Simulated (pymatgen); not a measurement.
# Reading strain from powder lines: CoNi₂S₄

CoNi₂S₄ in the monoclinic space group P2/m, a = 5.181 Å, b = 3.368 Å, c = 5.918 Å and β = 92.6° (computed by DFT). Kinematic patterns for Cu Kα₁ radiation (1.5406 Å), computed for this cell and for copies with all axes scaled by +0.5 % and +2.0 %.

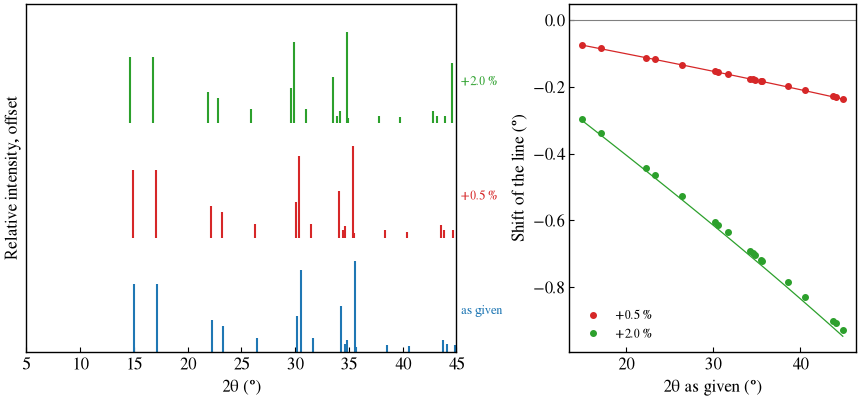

When every axis grows by 2.0 %, (001) at 14.97° moves by −0.29° and (112) at 44.90° by −0.93°. Differentiating Bragg's law gives Δ(2θ) = −2 tan θ · Δd/d (the curves on the right), so the same strain shifts lines at high angles most. That's why lattice constants are best taken from them. The structure is taken as given: this run doesn't tell whether it is the form that the compound takes at room conditions.

Wall times of the underlying runs (pymatgen, X-ray powder pattern, CoNi2S4): 2 runs, 1.2 to 1.3 s each, on 1 thread of Arm Neoverse V2, shared host.
